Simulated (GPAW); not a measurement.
Consider TlF (Fmmm).

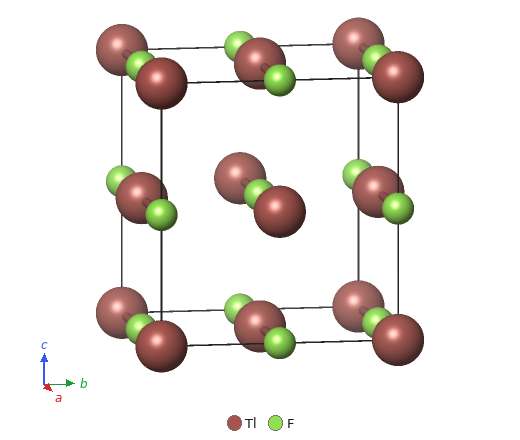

The structure (thallium brown, fluorine green). Some periodic images of atoms are drawn too.

```cif
data_structure
_symmetry_space_group_name_H-M 'P 1'
_symmetry_Int_Tables_number 1
_cell_length_a 4.0976
_cell_length_b 3.9937
_cell_length_c 3.7758
_cell_angle_alpha 63.586
_cell_angle_beta 60.797
_cell_angle_gamma 55.616
_cell_volume 43.27
loop_
_atom_site_label
_atom_site_type_symbol
_atom_site_fract_x
_atom_site_fract_y
_atom_site_fract_z
_atom_site_occupancy
Tl1 Tl 0.00000 0.00000 0.00000 1
F2 F 0.50000 0.50000 0.50000 1
```

Absorber: atom 2, with 2 Tl at 2.59 Å, 2 Tl at 2.75 Å and 2 Tl at 3.04 Å (distorted octahedral, site symmetry mmm). Method: GPAW, revPBE, full core hole (charged cell), 12-atom cell with 6.6 Å between holes, 4×4×4 k points, dipole transitions, Gaussian full width 0.9 eV up to 4 eV, rising linearly to 3.5 eV at 25 eV, without spin-orbit coupling.

The database entry behind the starting cell is an old determination (1935), so it need not match the best structure at ambient conditions.

Q: Where do the maxima of the F K edge fall?

Main maxima up to 24 eV above the zero (height): 1.6 eV (1.32), 2.9 eV (1.33), 4.1 eV (1.23), 15.2 eV (1.97) and 21.7 eV (1.32). A K edge sees empty p states on the absorber. The total-energy difference plus the lowest empty eigenvalue puts the zero at 692.41 eV. One term is added: -9.97 eV, since the hole is spin-paired here and a spin-polarised one costs that much less in the free atom (computed apart). The photon energy is then 682.44 eV. The functional and the charged cell's background leave an error of a few eV in such absolute values.

The F K spectrum (energy from the lowest empty level; intensity scaled to a mean of 1 over the first 20 eV; polarised curves are means over the symmetry-equivalent atoms):

| E (eV) | isotropic | ε ∥ x | ε ∥ y | ε ∥ z |
| --- | --- | --- | --- | --- |
| -2.0 | 0.00 | 0.00 | 0.00 | 0.00 |
| -0.5 | 0.00 | 0.00 | 0.00 | 0.00 |
| 1.0 | 0.84 | 0.45 | 0.56 | 1.53 |
| 2.5 | 1.30 | 1.50 | 1.51 | 0.90 |
| 4.0 | 1.23 | 1.58 | 1.27 | 0.82 |
| 5.5 | 0.62 | 1.09 | 0.57 | 0.21 |
| 7.0 | 0.16 | 0.32 | 0.15 | 0.02 |
| 8.5 | 0.13 | 0.12 | 0.07 | 0.19 |
| 10.0 | 0.52 | 0.19 | 0.21 | 1.15 |
| 11.5 | 1.10 | 0.37 | 0.79 | 2.15 |
| 13.0 | 1.57 | 0.85 | 1.80 | 2.06 |
| 14.5 | 1.87 | 1.70 | 2.25 | 1.66 |
| 16.0 | 1.82 | 2.27 | 1.71 | 1.47 |
| 17.5 | 1.09 | 1.30 | 1.07 | 0.90 |
| 19.0 | 0.89 | 0.96 | 1.12 | 0.58 |
| 20.5 | 1.16 | 1.42 | 1.30 | 0.77 |
| 22.0 | 1.31 | 1.59 | 1.38 | 0.95 |
| 23.5 | 1.07 | 1.31 | 1.11 | 0.79 |
| 25.0 | 0.92 | 1.15 | 0.89 | 0.72 |
| 26.5 | 1.00 | 1.16 | 0.83 | 1.00 |
| 28.0 | 1.10 | 1.07 | 0.84 | 1.41 |
| 29.5 | 1.11 | 0.93 | 0.84 | 1.55 |
| 31.0 | 1.16 | 0.93 | 0.93 | 1.61 |

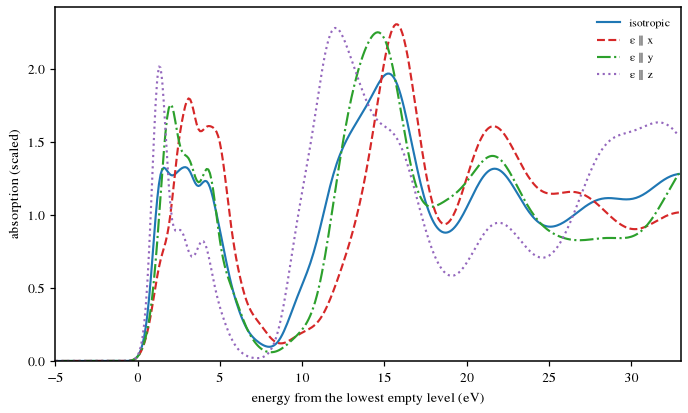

The F K edge.

The mesh is coarse (0.29 Å⁻¹ between points), so small maxima may be mesh ripples. Lifetime broadening is put in by hand, and intensities beyond about 20 eV depend on it and on the partial waves. The structure is a published determination, not relaxed.

What the underlying runs cost (GPAW, revPBE, TlF, cutoff 500 eV), all on 4 MPI ranks of Arm Neoverse V2, shared host:

| run | atoms | k-mesh | spectrum's k-mesh | empty bands | core hole | wall time |
| --- | --- | --- | --- | --- | --- | --- |
| SCF | 2 | 8×8×8 | – | – | – | 10 s |
| core-level spectrum | 12 | 4×3×3 | 4×4×4 | 157 | FCH | 7.4 min |

[Banner, clock and machine lines of the logs are left out without a mark of their own.]

[Logs are printed without paths, hosts, clocks, repeated set-up lines and the standing remarks that a program may print on its own settings, such as how far it seeks lower states.]

[Hosts, paths, dates, database ids (printed as entryN), source tags and the programs' standing remarks are cut or masked in the printed files.]

[Lists of maxima count a maximum above −3 eV only where it reaches 4 % of the highest in the window and stands out from its surroundings by 2 % of it (1.5 % where it reaches 55 %); shoulders and weaker maxima are passed over, and of the rest the first, up to two pre-edge ones and the few strongest are named.]
